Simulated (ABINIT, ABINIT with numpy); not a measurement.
# Zero-point renormalisation of the gap of SiC (scaled on purpose to 1.08 of the tabulated volume) by perturbation theory, part 3 of 3

Wanted: Fan–Migdal and Debye–Waller terms at the band edges of SiC (scaled on purpose to 1.08 of the tabulated volume), and their convergence with the wavevector mesh.

ABINIT 10.8.3; DFT PBE, scalar-relativistic, plane waves, PseudoDojo norm-conserving pseudopotentials.

So far. Step 7 (The electron–phonon self-energy, k-mesh 16×16×16, fine …): On the mass shell the zero-point shift moves by +20 meV from the mesh before. Step 9 (Self-energy, k-mesh 24×24×24, fine mesh 24×24×24): On the mass shell the zero-point shift moves by +3 meV from the mesh before.

## 10. Self-energy on 24×24×24, no Fröhlich term, k-mesh 24×24×24, fine mesh 24×24×24

eph_q24-nofrohl.abi

```
# electron-phonon self-energy
optdriver 7
eph_task 4
getddb_filepath "merged_DDB"
getdvdb_filepath "merged_DVDB"
getwfk_filepath "nscf24_14o_WFK"
getpot_filepath "gso_POT"
ddb_ngqpt 4 4 4
eph_ngqpt_fine 24 24 24
eph_stern 1
eph_intmeth 1
zcut 0.01 eV
tmesh 0.0 100.0 9
gw_qprange 0
symsigma 1
eph_frohl_ntheta 0
nfreqsp 241
freqspmax 2.4 eV
prtphdos 0
mixprec 1
boxcutmin 1.1
tolwfr 1.0d-14

# basis, mesh and filling
ecut 41.0
ngkpt 24 24 24
nshiftk 1
shiftk 0.0 0.0 0.0
istwfk *1
occopt 1
nband 14
nstep 100
diemac 9.0
prtebands 0
prtgsr 0

# cell and atoms
acell 3*1.0 Angstrom
rprim 
    -2.235622553 0.0 2.235622553
    0.0 2.235622553 2.235622553
    -2.235622553 2.235622553 0.0
ntypat 2
znucl 14 6
natom 2
typat 1 2
xred 
    0.0 0.0 0.0
    0.25 0.25 0.25
pp_dirpath "./pseudo"
pseudos "Si.upf, C.upf"
```

Started as:

```console
> OMP_NUM_THREADS=1 mpirun -n 5 abinit eph_q24-nofrohl.abi > eph_q24-nofrohl.log
```

The log of the run:

```text
- input  file    -> eph_q24-nofrohl.abi
- output file    -> eph_q24-nofrohl.abo
- root for input  files -> eph_q24-nofrohli
- root for output files -> eph_q24-nofrohlo

 Symmetries : space group F-4 3 m (#216); Bravais cF (face-center cubic)
================================================================================
 Values of the parameters that define the memory need of the present run
     intxc =       0    ionmov =       0      iscf =       7    lmnmax =       6
     lnmax =       6     mgfft =      20  mpssoang =       3    mqgrid =    3001
[...]
tolwfr      1.00000000E-14
            tmesh      0.00000000E+00  1.00000000E+02  9.00000000E+00
            typat      1  2
           xangst      0.0000000000E+00  0.0000000000E+00  0.0000000000E+00
[...]
xcart      0.0000000000E+00  0.0000000000E+00  0.0000000000E+00
                      -2.1123571730E+00  2.1123571730E+00  2.1123571730E+00
             xred      0.0000000000E+00  0.0000000000E+00  0.0000000000E+00
                       2.5000000000E-01  2.5000000000E-01  2.5000000000E-01
             zcut      3.67493222E-04 Hartree
            znucl       14.00000    6.00000

================================================================================
```

Elapsed: 90 s, on 5 MPI ranks of Intel Xeon at 2.80GHz (Skylake/Cascade Lake), shared host; peak memory 0.27 GiB; 7.4 min of CPU time.

Numbers from this step:

| Item | Value |
| --- | --- |
| zero-point shift, linearised | -124 meV |
| zero-point shift on the mass shell | -146 meV |
| valence shift | 94 meV, on the mass shell, 0 K |
| conduction shift | -52 meV, on the mass shell, 0 K |
| gap shift at 300 K | -172 meV |

Bands 1 to 4 are filled; E_QP and Z are left blank where the level sits near a pole and the linearised equation fails. Self energy, by row:

```
T (K)   k1   k2  k3  band  E_KS (eV)  E_QP (eV)  E_QP - E_KS (eV)  Re Sigma(E_KS) (eV)  Im Sigma(E_KS) (eV)      Z  Fan-Migdal (eV)  Debye-Waller (eV)
    0    0    0   0     2       6.09      6.166             0.076                0.094               -0.002  0.806           -1.423              1.516
    0    0    0   0     3       6.09      6.166             0.076                0.094               -0.002  0.806           -1.423              1.516
    0    0    0   0     4       6.09      6.166             0.076                0.094               -0.002  0.806           -1.423              1.516
    0    0    0   0     5      11.42          -                 -               -0.072               -0.088      -           -0.359              0.288
  300    0    0   0     2       6.09      6.179             0.089                 0.11               -0.005  0.803            -1.96              2.071
  300    0    0   0     3       6.09      6.179             0.089                 0.11               -0.005  0.803            -1.96              2.071
  300    0    0   0     4       6.09      6.179             0.089                 0.11               -0.005  0.803            -1.96              2.071
  300    0    0   0     5      11.42          -                 -               -0.091               -0.116      -           -0.488              0.397
  600    0    0   0     2       6.09      6.223             0.133                0.157               -0.017  0.843           -3.108              3.265
  600    0    0   0     3       6.09      6.223             0.133                0.157               -0.017  0.843           -3.108              3.265
  600    0    0   0     4       6.09      6.223             0.133                0.157               -0.017  0.843           -3.108              3.265
  600    0    0   0     5      11.42      11.34            -0.083               -0.134               -0.192  0.619           -0.765               0.63
    0  0.5  0.5   0     3      3.051          -                 -                 0.02               -0.081      -           -0.906              0.927
    0  0.5  0.5   0     4      3.051          -                 -                 0.02               -0.081      -           -0.906              0.927
    0  0.5  0.5   0     5      7.517      7.469            -0.048               -0.052               -0.001  0.923           -0.126              0.074
  300  0.5  0.5   0     3      3.051          -                 -                0.021               -0.098      -           -1.249               1.27
  300  0.5  0.5   0     4      3.051          -                 -                0.021               -0.098      -           -1.249               1.27
  300  0.5  0.5   0     5      7.517      7.461            -0.056               -0.062               -0.002  0.904           -0.175              0.113
  600  0.5  0.5   0     3      3.051          -                 -                0.023               -0.146      -           -1.984              2.007
  600  0.5  0.5   0     4      3.051          -                 -                0.023               -0.146      -           -1.984              2.007
  600  0.5  0.5   0     5      7.517      7.441            -0.076               -0.097               -0.007  0.784           -0.286              0.189
```

Non-adiabatic Allen-Heine-Cardona theory, fixed cell. Shift of the fundamental gap, on the mass shell against temperature:

```
temperature (K)  shift of the fundamental gap, on the mass shell (meV)
              0                                                   -146
            100                                                   -147
            200                                                   -155
            300                                                   -172
            400                                                   -196
            500                                                   -224
            600                                                   -254
            700                                                   -287
            800                                                   -321
```

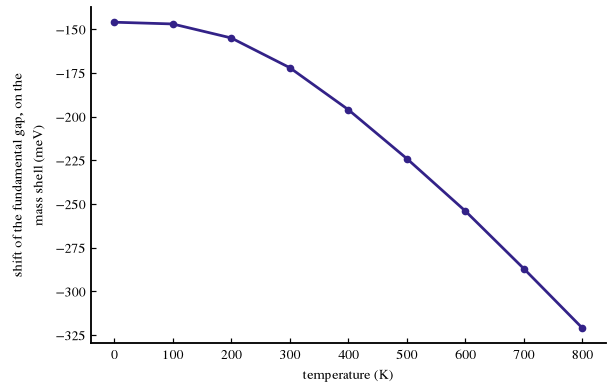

Shift of the fundamental gap, on the mass shell, plotted against temperature.

This run: without the analytic Froehlich term at the zone centre.

The two runs compared:

```
                                      quantity  this run  reference run on the same mesh  difference
      zero-point shift on the mass shell (meV)      -146                            -170          24
   valence shift (meV, on the mass shell, 0 K)        94                             106         -12
conduction shift (meV, on the mass shell, 0 K)       -52                             -64          12
                      gap shift at 300 K (meV)      -172                            -196          24
```

One result that differs is the conduction shift, -52 meV, on the mass shell, 0 K against -64 meV, on the mass shell, 0 K.

## 11. Convergence with the mesh

This step: DFT PBE, scalar-relativistic, plane waves, PseudoDojo norm-conserving pseudopotentials (ABINIT with numpy post-processing).

Hardware: a CPU of Intel Xeon at 2.80GHz (Skylake/Cascade Lake), shared host.

Fundamental gap on each mesh; potentials interpolated from the coarse mesh. Series, by row:

```
mesh of the sum  Kohn-Sham gap (eV)  zero-point shift, linearised quasiparticle equation (meV)  zero-point shift on the mass shell (meV)  the same without the Froehlich term at the zone centre (meV)  shift at 300 K on the mass shell (meV)  CPU time with the phonons (s)
          4x4x4               1.427                                                       -194                                      -277                                                          -156                                    -296                           7953
          8x8x8               1.427                                                       -170                                      -193                                                          -126                                    -217                           8000
       16x16x16               1.427                                                       -150                                      -173                                                          -137                                    -198                           8304
       24x24x24               1.427                                                       -144                                      -170                                                          -146                                    -196                           8921
```

## 12. Summary of results

```json
{"Kohn–Sham gap": "1.43 eV", "zero-point shift of the gap, 4×4×4 wavevectors": "-277 meV on the mass shell, -194 meV linearised", "zero-point shift of the gap, 8×8×8 wavevectors": "-193 meV on the mass shell, -170 meV linearised", "zero-point shift of the gap, 16×16×16 wavevectors": "-173 meV on the mass shell, -150 meV linearised", "zero-point shift of the gap, 24×24×24 wavevectors": "-170 meV on the mass shell, -144 meV linearised", "shift at 300 K, densest mesh": "-196 meV"}
```

What this shows: Zero-point motion shifts the gap of SiC (scaled on purpose to 1.08 of the tabulated volume) by -170 meV on the densest mesh, 12 % of the Kohn–Sham gap, and heating to 300 K adds -26 meV. The cell is of space group F-43m, at a pressure of -12 GPa at this level. On the densest mesh the valence top moves by +106 meV and the conduction bottom by -64 meV at 0 K. The last refinement of the mesh changed the shift by +3 meV, which is small against the shift. The Fröhlich pole makes the plain sum converge as a + b/N at large N. The last two meshes, N = 16 and 24, extrapolate to a = -164 meV, against -170 meV with the analytic term on the densest mesh; coarser meshes do not yet follow the law. Without the analytic Fröhlich term at the zone centre the densest mesh gives -146 meV against -170 meV with it. The difference is the size of the analytic term on this mesh. Thermal expansion and anharmonic terms are left out, and cutoffs and meshes are modest. On the mass shell means the self-energy taken at the Kohn–Sham level; linearised means that value times the weight Z.

[Launcher and loader lines and one remark on files are left out of these logs.]

[Logs are printed without paths, hosts, clocks, repeated set-up lines and the standing remarks that a program may print on its own settings, such as how far it seeks lower states.]

[Hosts, paths, dates, database ids (printed as entryN), source tags and the programs' standing remarks are cut or masked in the printed files.]
